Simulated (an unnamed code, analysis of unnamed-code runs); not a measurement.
# Charge state −1 of NV in C (Fd-3m)

How does the lattice of C (Fd-3m) respond to NV at charge −1, and which states lie at the filling edge? The model is a cell of 128 host atoms with 1 site emptied and 1 N put on a site of the host.

Method: plane-wave PAW DFT, PBE; relaxation and single points of a defect supercell at fixed charge in a uniform background, in the unnamed code.

## (1) The structure

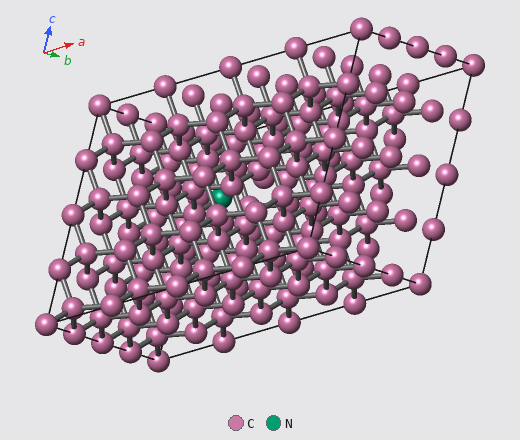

The starting structure, seen slightly off an axis (carbon pink, nitrogen teal). Bonds to atoms that aren't drawn are left out. Some periodic images of atoms are drawn too.

The cell holds 127 atoms: 126 C and 1 N. Cell: a = 10.102 Å, b = 10.102 Å, c = 10.102 Å, α = 60.0°, β = 60.0°, γ = 60.0°. It derives from C (space group Fd-3m). Nearest the centre at fractional (0.500, 0.500, 0.500): C85 at 1.55 Å, N54 at 1.55 Å, C78 at 1.55 Å, C84 at 1.55 Å, C86 at 2.53 Å, C92 at 2.53 Å, C116 at 2.53 Å, C55 at 2.53 Å. The cell carries charge −1.

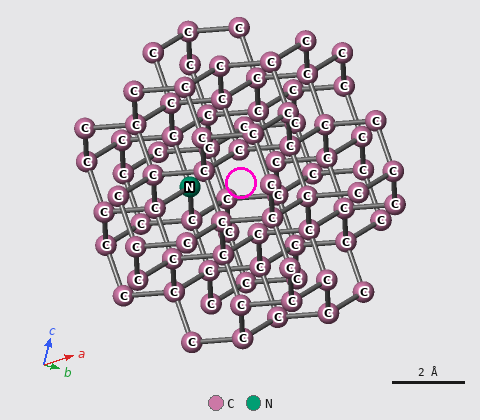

The atoms within 5 Å of the centre. A ring marks the centre wherever it is empty.

The host's dielectric constants go in as inputs: 5.85 for the electrons alone, 5.85 with the ions, from a response run on this crystal (DFPT, PBE) at that run's own cell.

The cell's shortest repeat is 10.1 Å.

Spin is on, and the cell's moment is fixed at 2 μB.

## (2) Geometry, PBE

Each atom starts 0.05 Å or so off its site in a random direction: a symmetric start keeps its symmetry, and would miss off-centre moves and Jahn–Teller distortions. Forces are taken at the zone centre alone. The cell holds 1 electron more than the neutral one, with a uniform background that keeps it neutral on the whole. The moment is locked at 2 μB to get this spin state; other moments, where tried, are runs of their own.

Contents of qm1_M2.relax_smeared/input.yaml:

```yaml
crystal:
  lattice:
    - [0.0, 1.78578118, 1.78578118]
    - [1.78578118, 0.0, 1.78578118]
    - [1.78578118, 1.78578118, 0.0]
  atoms:
    - { symbol: C, position: [0.0, 0.0, 0.0] }
    - { symbol: C, position: [0.25, 0.25, 0.25] }
  supercell: [4, 4, 4]
  defects: [{ vacancy: 84 }, { substitution: { at: 53, symbol: "N" } }]
total_charge: -1
basis:
  ecutwfc: 420
  xc_grid: 2
hamiltonian:
  xc: pbe
kpoints:
  mp_grid: { grid: [1, 1, 1] }
magnetization:
  spin_polarized: true
  initial_magnetization: 2
  spin_locking: { lock_magnetization: hard }
scf:
  occupations: { method: fermi_dirac, width: 0.01 }
  max_iter: 100
output:
  forces: true
  charged_corrections:
    epsilon: 5.85
    static_epsilon: 5.85
    defect_position: [0.5, 0.5, 0.5]
relax:
  f_tol: 0.01
  max_steps: 80
  random_displacement: { amplitude: 0.05, seed: 7 }
checkpoint:
  write: "../qm1_M2.relax_smeared.run"
  compress: false
  write_wavefunctions: true
  write_every: 100000
```

Command:

```bash
> dft run input.yaml --threads 4 --pin off --max-ram 14131MiB --backend cpu --events-out ev --progress --plain --runs-dir out
```

Numbers of over 12 decimals in the logs are rounded to 6 here.

What it wrote:

```text
[... repeated set-up lines and file paths are left out, and long positions are rounded to six places ...]
Engine: dft, aarch64-unknown-linux-gnu
Pseudopotentials: kind: paw
Pseudopotential: C, paw, valence charge 4, recommended cutoff 420 eV (normal), C.paw
Pseudopotential: N, paw, valence charge 5, recommended cutoff 420 eV (normal), N.paw
Functional definition: PBE
  parameter kappa = 0.804
  parameter beta = 0.066725
  exchange = pbe_x(kappa = kappa, mu = beta*pi^2/3)
  correlation = pbe_c(beta = beta)
Crystal: 127 atoms, lattice volume = 728.945 Å³
Basis set: ecut = 420 eV, 14211 PW (Γ), exchange–correlation on 144×144×144 points (8 copies of the dense FFT grid, shifted against one another)
Bands: 383, of which v1, the nominal top of the filled ones, is band 255 counted from 1 (254 counted from 0)
Symmetry: 1 space group operations
k-points: 1
Non-local potential: C, projectors of the file, l = 0: 2, l = 1: 2, l = 2: 1
Non-local potential: N, projectors of the file, l = 0: 2, l = 1: 2, l = 2: 1
PAW form: soft (Blöchl's): semilocal exchange-correlation on the pseudo side does not see the compensation charge
PAW one-centre angular grid: C, 110 points (default); XC on 64 Gauss nodes
PAW one-centre angular grid: N, 110 points (default); XC on 64 Gauss nodes
Initial density: superposition of atomic densities (chi_scale 0.1, normalization cell, long waves kept (reshape's long-wave potential 0.20 eV rms))
Starting moments: Σ|m| = 2 μB on 127 of 127 sites
Initial wavefunctions: pseudopotential atomic-orbital guess
Functional: x = pbe(κ = 0.804, μ = 0.219515), c = pbe(β = 0.066725)
SCF iter   1: F=—  HF=-31981.804356 eV  |F-HF|=—  |Δ(HF+E_count)|=         —  Δρ=7.18e-2 (↑7.18e-2 ↓7.11e-2)  dr2=1.06e2  dr2_m=6.69e-1  M=2.000 μB ∫|m|=2.004 μB  β_m=0.30  ethr=3.10e-3  ⟨swp⟩=6.0  Hψ=2909  notcnv=0  defer=163
preconditioner: auto → Resta (q_TF=auto, 2.571 Å⁻¹)  ε∞=4.3  [insulator: Δε(μ)=0.492 eV  Ē_g=17.029 eV  σ=0.010 eV  W_gap=1.00  n_scr=180 (ndim 8)  ℏωp=31.1 eV  f_vac=0.000  D(μ)=0.00/eV (n_scr^D=0)  ε∞_Penn≈4.3]
spin=Collinear: Resta preconditioning applied to the charge; magnetization (m = ρ↑ − ρ↓) channel mixes plain (no charge-response kernel on spin).
SCF iter   2: F=—  HF=-31966.213254 eV  |F-HF|=—  |Δ(HF+E_count)|=    1.56e1  Δρ=5.23e-2 (↑5.23e-2 ↓5.19e-2)  dr2=5.69e1  dr2_m=3.67e-1  M=2.000 μB ∫|m|=2.017 μB  β_m=0.65  ethr=3.10e-3  ⟨swp⟩=3.0  Hψ=1406  notcnv=0  defer=242
SCF iter   3: F=—  HF=-31948.338488 eV  |F-HF|=—  |Δ(HF+E_count)|=    1.79e1  Δρ=4.29e-3 (↑4.24e-3 ↓4.29e-3)  dr2=2.72e-1  dr2_m=1.29e-3  M=2.000 μB ∫|m|=2.167 μB  β_m=0.75  ethr=3.10e-3  ⟨swp⟩=4.0  Hψ=1074  notcnv=0  defer=242
SCF iter   4: F=—  HF=-31948.621269 eV  |F-HF|=—  |Δ(HF+E_count)|=   2.83e-1  Δρ=1.74e-3 (↑1.72e-3 ↓1.74e-3)  dr2=4.74e-2  dr2_m=1.91e-4  M=2.000 μB ∫|m|=2.191 μB  β_m=0.81  ethr=5.34e-5  ⟨swp⟩=5.0  Hψ=1414  notcnv=0  defer=240
SCF iter   5: F=—  HF=-31948.660511 eV  |F-HF|=—  |Δ(HF+E_count)|=   3.92e-2  Δρ=4.45e-4 (↑4.32e-4 ↓4.45e-4)  dr2=3.91e-3  dr2_m=1.88e-5  M=2.000 μB ∫|m|=2.202 μB  β_m=0.76  ethr=9.29e-6  ⟨swp⟩=4.0  Hψ=1074  notcnv=0  defer=240
SCF iter   6: F=—  HF=-31948.662195 eV  |F-HF|=—  |Δ(HF+E_count)|=   1.68e-3  Δρ=9.45e-5 (↑9.45e-5 ↓9.18e-5)  dr2=1.70e-4  dr2_m=2.46e-6  M=2.000 μB ∫|m|=2.206 μB  β_m=0.77  ethr=7.66e-7  ⟨swp⟩=3.0  Hψ=1054  notcnv=0  defer=240
SCF iter   7: F=—  HF=-31948.662382 eV  |F-HF|=—  |Δ(HF+E_count)|=   1.87e-4  Δρ=3.19e-5 (↑2.96e-5 ↓3.19e-5)  dr2=1.20e-5  dr2_m=4.89e-7  M=2.000 μB ∫|m|=2.207 μB  β_m=0.84  ethr=3.33e-8  ⟨swp⟩=2.0  Hψ=1276  notcnv=0  defer=240
SCF iter   8: F=-31948.662404 eV  HF=-31948.662404 eV  |F-HF|=2.91e-7  |Δ(HF+E_count)|=   2.24e-5  Δρ=7.64e-6 (↑7.41e-6 ↓7.64e-6)  dr2=1.26e-6  dr2_m=4.54e-8  M=2.000 μB ∫|m|=2.208 μB  ethr=4.90e-10  ⟨swp⟩=4.0  Hψ=1838  notcnv=0
SCF 1 converged in 8 iterations: F = -31948.662404 eV  dr2 = 1.26e-6
  greatest PAW one-centre occupation: 0.788 electrons in one spin orbital (limit 2), on the N atom at site 53 (counted from 0), in its partial waves of l = 0
relax step   1: F+E_penalty+E_count = -31948.66240391 eV  Δ(F+E_penalty+E_count) = +0.000e0 eV  max|allowed force component| = 3.552e0 eV/Å  Δτ_max = 0.0000 Å  (8 SCF iters, dr2 threshold 2.50e-6 eV, accepted)
[... the SCF cycles and remarks between the steps are left out from here to the last step ...]
relax step   2: F+E_penalty+E_count = -31955.49807540 eV  Δ(F+E_penalty+E_count) = -6.836e0 eV  max|allowed force component| = 2.173e0 eV/Å  Δτ_max = 0.1266 Å  (6 SCF iters, dr2 threshold 1.00e-4 eV, accepted)
relax step   3: F+E_penalty+E_count = -31957.06111821 eV  Δ(F+E_penalty+E_count) = -1.563e0 eV  max|allowed force component| = 4.319e-1 eV/Å  Δτ_max = 0.0698 Å  (5 SCF iters, dr2 threshold 1.00e-4 eV, accepted)
relax step   4: F+E_penalty+E_count = -31957.07664181 eV  Δ(F+E_penalty+E_count) = -1.552e-2 eV  max|allowed force component| = 4.364e-2 eV/Å  Δτ_max = 0.0170 Å  (4 SCF iters, dr2 threshold 1.17e-5 eV, accepted)
relax step   5: F+E_penalty+E_count = -31957.07702035 eV  Δ(F+E_penalty+E_count) = -3.785e-4 eV  max|allowed force component| = 6.733e-3 eV/Å  Δτ_max = 0.0011 Å  (5 SCF iters, dr2 threshold 1.19e-7 eV, accepted)
iter 1 solved again at ethr=1.33e-12 eV; its pass at ethr=3.10e-3 eV (dr2=6.76e-9 eV) is discarded
SCF iter   1: F=—  HF=-31957.077020 eV  |F-HF|=—  |Δ(HF+E_count)|=         —  Δρ=5.74e-7 (↑5.74e-7 ↓5.74e-7)  dr2=6.74e-9  dr2_m=3.56e-10  M=2.000 μB ∫|m|=2.253 μB  β_m=0.30  ethr=1.33e-12  ⟨swp⟩=2.5  Hψ=2637  notcnv=0  defer=242
SCF iter   2: F=-31957.077020 eV  HF=-31957.077020 eV  |F-HF|=1.07e-9  |Δ(HF+E_count)|=  7.97e-10  Δρ=4.23e-7 (↑4.23e-7 ↓4.23e-7)  dr2=3.49e-9  dr2_m=2.17e-10  M=2.000 μB ∫|m|=2.253 μB  ethr=1.32e-12  ⟨swp⟩=2.0  Hψ=1282  notcnv=0
SCF 6 converged in 2 iterations: F = -31957.077020 eV  dr2 = 3.49e-9
relax step   6: F+E_penalty+E_count = -31957.07702035 eV  Δ(F+E_penalty+E_count) = -1.117e-9 eV  max|allowed force component| = 6.728e-3 eV/Å  Δτ_max = 0.0000 Å  (2 SCF iters, accepted)
NSCF: frozen V_eff on 1 k-points
the band table was solved once a step of the walk had ended and its energy, with any forces and stress, was formed, with the checks that follow a solve (3580 applications of the Hamiltonian). They found nothing against the state; [...]
SCF converged after 2 iterations
Magnetization: 2.0000 μB (256.0000 up, 254.0000 down)
Absolute magnetization: 2.2540 μB (∫|ρ↑−ρ↓|, with the PAW one-centre terms)
Spin contamination: 0.0083 ħ² per cell (⟨S²⟩ above its minimum at these occupations)
Per-site moments (μB) at R_I (Å): [(-0.000174204, 0.638117), (0.000748039, 0.638061), (-0.000172325, 0.637730), [... 124 left out ...]
Free energy (F): -31957.077020 eV
Harris-Foulkes:  -31957.077020 eV  (|F-HF|=1.07e-9)
Internal energy: -31957.077020 eV  (E = F + TS)
E sigma→0 (E₀):  -31957.077020 eV
Fermi energy:    15.631177 (↑ 16.254739, ↓ 15.290322) eV
--- Per-component energies (eV) ---
  E_band       = 2138.312584
  E_kinetic    = 11800.129166
  E_local      = -8168.024096  (includes V_loc(G=0)·N_el)
  E_nonlocal   = 3400.650032
  E_hartree    = 1835.631366
  E_xc         = -6201.242716
  E_vxc        = -7700.329342  (∫ρ·V_xc dr)
  E_paw        = -12634.596522  (= ΣΔE_a)
  E_vpaw       = -865.377262  (= ΣTr[D̂ρ^β])
  E_aug_tail   = 0.001262  (compensation charges beyond the density's cutoff)
  E_ewald      = -21989.625513
  E_smearing   = -0.000000  (= −TS)
  E_closure    = -0.000000  (closes the sum)
  E_deformation_potential = -21.293290  (in the stress; not in F)
  Σ components = -31957.077020   (vs F -31957.077020, Δ=0.00e0)
--- Forces (eV/Å), atoms counted from 1 ---
  atom   1  C      0.00004016    -0.00020469    -0.00002255
  atom   2  C     -0.00046934     0.00052536     0.00023959
  [... 51 atoms left out ...]
  atom  54  N      0.00666866    -0.00551263    -0.00672801
  [... 23 atoms left out ...]
  atom  78  C      0.00083250     0.00031245    -0.00324483
  [... 4 atoms left out ...]
  atom  83  C     -0.00175267    -0.00018010    -0.00297526
  atom  84  C     -0.00068908    -0.00521197     0.00117152
  atom  85  C      0.00123746    -0.00101160    -0.00081909
  [... 4 atoms left out ...]
  atom  90  C      0.00066933     0.00094384     0.00069570
  [... 1 atom left out ...]
  atom  92  C      0.00059087     0.00034476     0.00084010
  [... 15 atoms left out ...]
  atom 108  C      0.00018530    -0.00001287     0.00478229
  [... 5 atoms left out ...]
  atom 114  C     -0.00005772     0.00649259     0.00017561
  [... 1 atom left out ...]
  atom 116  C     -0.00523286    -0.00098612    -0.00081087
  [... 11 atoms left out ...]
  max |Σ_I F_I| component: 4.16e-6 eV/Å
--- Charged-cell corrections in eV (Makov–Payne, q = -1.000 e, ε = 5.850) ---
  F (periodic)     = -31957.077020  (uncorrected; the corrections below are reported, never added to it)
  E_corr1          = +0.394979  (monopole, q²α_M/2εL)
  F Makov-Payne    = -31956.682041  (F + E_corr1; no measured alignment; for a localised charge, not one spread in a band: unchecked)
  no potential alignment in this run, which stands beside a crystal: run the host's input off dft write-host-input, and read the two finished runs by dft place-levels (neither reads a slab, a wire or a sheet, whose cell leaves a vacuum)
--- Band table (eV) ---
  k-point 0 ↑: bands = ["-8.3983", "-7.2176", "-6.6959", "-6.6785", [... 375 left out ...] "24.4261", "24.4261", "24.4349", "24.4350"]
  k-point 0 ↓: bands = ["-8.3881", "-7.2128", "-6.6917", "-6.6696", [... 375 left out ...] "24.4363", "24.4363", "24.4469", "24.4469"]
--- Relaxed structure (6 steps of the walk, 6 accepted, 0 SCFs on fresh bases) ---
  F+E_penalty+E_count = -31957.07702035 eV   max|allowed force component| = 6.728e-3 eV/Å
  atoms:
    - { symbol: C, position: [-5.146652990895622e-5, 0.000137, 1.3632106519722832e-5] }
    - { symbol: C, position: [0.062480, 0.062654, 0.062529] }
    [... 51 atoms left out ...]
    - { symbol: N, position: [0.293749, 0.568873, 0.568747] }
    [... 23 atoms left out ...]
    - { symbol: C, position: [0.569020, 0.299114, 0.565987] }
    [... 4 atoms left out ...]
    - { symbol: C, position: [0.501039, 0.500624, 0.251537] }
    - { symbol: C, position: [0.569013, 0.566108, 0.299010] }
    - { symbol: C, position: [0.569021, 0.566118, 0.566001] }
    [... 4 atoms left out ...]
    - { symbol: C, position: [0.501032, 0.747046, 0.251538] }
    [... 1 atom left out ...]
    - { symbol: C, position: [0.501034, 0.747046, 0.500496] }
    [... 15 atoms left out ...]
    - { symbol: C, position: [0.749165, 0.249970, 0.500489] }
    [... 5 atoms left out ...]
    - { symbol: C, position: [0.749159, 0.500616, 0.249848] }
    [... 1 atom left out ...]
    - { symbol: C, position: [0.749168, 0.500614, 0.500494] }
    [... 11 atoms left out ...]
```

The job ended after 77 s (4 threads of Arm Neoverse V1, shared host; peak memory 2 GiB).

The steps of the relaxation:

```
step  energy less that of the first step (eV)  largest force component (eV/Å)
   1                                   0.0000                          3.5517
   2                                  -6.8357                          2.1725
   3                                  -8.3987                          0.4319
   4                                  -8.4142                          0.0436
   5                                  -8.4146                          0.0067
   6                                  -8.4146                          0.0067
```

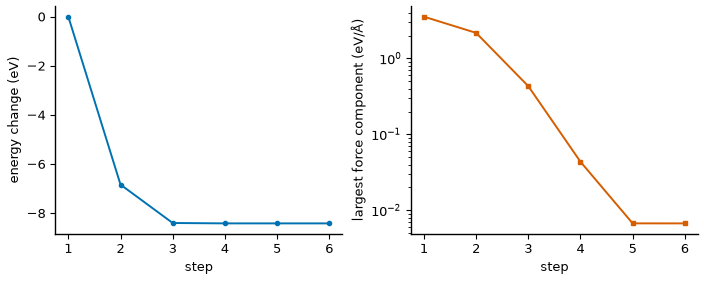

Energy and largest force along the relaxation.

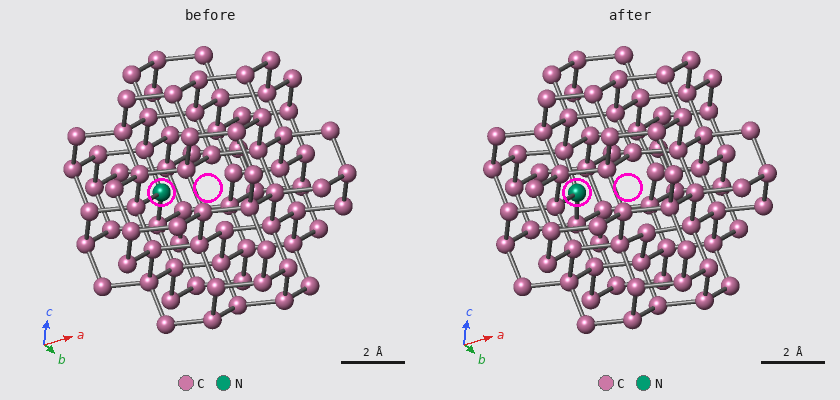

Before and after: the atoms that start within 5 Å of the centre. N54, which moves most, is ringed if it is among them. A ring with no atom in it marks the empty centre.

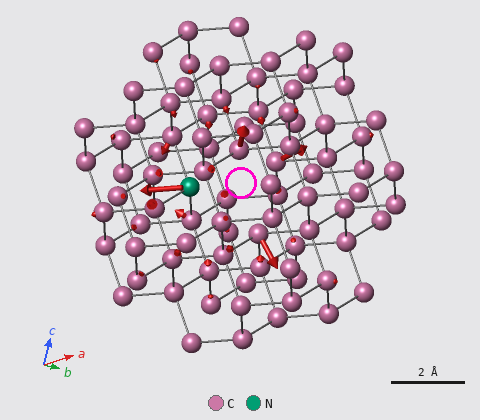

Displacements in the relaxation from the typed sites near the centre, exaggerated; the longest in the cell stands for 0.15 Å. A ring marks the centre wherever it is empty.

The atoms that moved most (Å, from the sites as typed, ahead of the random displacement):

| atom | dx | dy | dz | length |
| --- | --- | --- | --- | --- |
| N54 | 0.089 | -0.089 | -0.089 | 0.154 |
| C85 | 0.050 | 0.072 | 0.072 | 0.113 |
| C78 | -0.072 | 0.072 | -0.050 | 0.113 |
| C84 | -0.072 | -0.049 | 0.072 | 0.113 |
| C55 | -0.002 | -0.044 | 0.002 | 0.044 |
| C61 | -0.002 | 0.002 | -0.044 | 0.044 |
| C53 | 0.044 | 0.002 | 0.002 | 0.044 |
| C83 | 0.014 | 0.019 | 0.011 | 0.026 |

The largest force component ends at 0.0067 eV/Å, within the tolerance of 0.01 eV/Å. The energy fell by 8.41 eV, counted from the randomly displaced start.

The atoms nearest to the centre after the run:

| atom | distance (Å) |
| --- | --- |
| C78 | 1.657 |
| C84 | 1.658 |
| C85 | 1.659 |
| N54 | 1.701 |
| C77 | 2.501 |
| C79 | 2.502 |
| C83 | 2.502 |
| C90 | 2.503 |
| C86 | 2.503 |
| C92 | 2.503 |
| C108 | 2.521 |
| C114 | 2.522 |
| C116 | 2.523 |
| C53 | 2.523 |
| C55 | 2.524 |
| C61 | 2.525 |

(Continued in part 2 of 2.)

[Logs are printed without paths, hosts, clocks, repeated set-up lines and the standing remarks that a program may print on its own settings, such as how far it seeks lower states.]

[Hosts, paths, dates, database ids (printed as entryN), source tags and the programs' standing remarks are cut or masked in the printed files.]

[A defect's name tells the site on which it was built; relaxed atoms can leave that site.]

[For some hosts the program warned that the k-mesh of the response run may be too coarse for force constants and the static dielectric constant; such warnings are not shown here.]
